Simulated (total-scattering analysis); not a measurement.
# S(Q) of disordered 79SiO₂–5Al₂O₃–16CaO (mol %)

The sample is disordered 79SiO₂–5Al₂O₃–16CaO (mol %) at 1200 K, 599 atoms in a periodic box. The method: classical molecular dynamics, Morse and Coulomb pair potential with partial charges (Pedone, Malavasi, Menziani, Cormack and Segre, J. Phys. Chem. B 110, 11780 (2006)). The density is 2.53 g/cm³. All curves are averages over 8.4 ps. How it was made: 599 atoms placed at random at 2.37 g/cm³, melted at 4000 K for 8 ps, cooled at 200 K/ps.

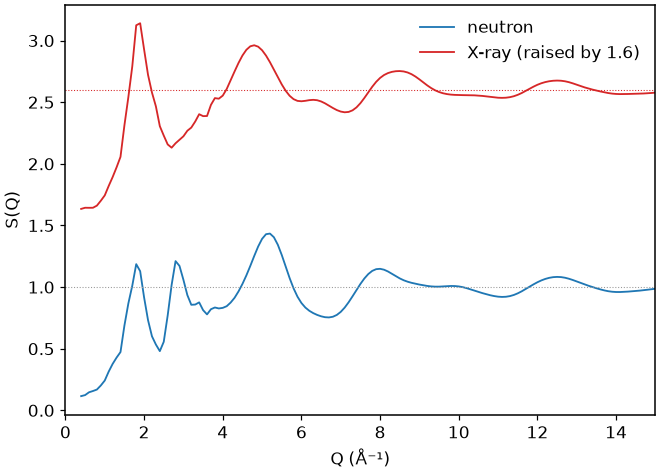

The X-ray curve is highest at Q = 1.85 Å⁻¹ (S ≈ 1.6), the neutron curve at 5.17 Å⁻¹ (S ≈ 1.4). The two differ because they weigh the pairs of atoms differently: Si–Si counts for 13 % with X-rays (at Q = 0, by the numbers of electrons) and 5 % with neutrons, O–O for 24 % and 51 %. A peak at 1.85 Å⁻¹, the first clear one of the X-ray curve, means a repeat length of 2π/1.85 = 3.40 Å. Beyond 6 Å⁻¹ the maxima of the X-ray curve follow one another every 4.04 Å⁻¹ or so. Such a ripple comes from one sharp distance of about 2π/4.04 = 1.6 Å: the nearest Si–O pairs, 1.60 Å apart.

| pair (the largest shares) | share for X-rays at Q = 0 (%) | share for neutrons (%) |
| --- | --- | --- |
| O–O | 24.3 | 51.1 |
| Si–O | 35.4 | 30.4 |
| Si–Si | 12.9 | 4.5 |
| Ca–O | 10.1 | 6.9 |
| Ca–Si | 7.3 | 2.0 |
| Al–O | 4.5 | 3.5 |

Values given without a source come from calculations.

Measured cost: 1.8 min on 1 thread of Arm Neoverse V1, shared host (LAMMPS, dynamics of 33873 steps in all, Ca32Al22Si160O385, 599 atoms).
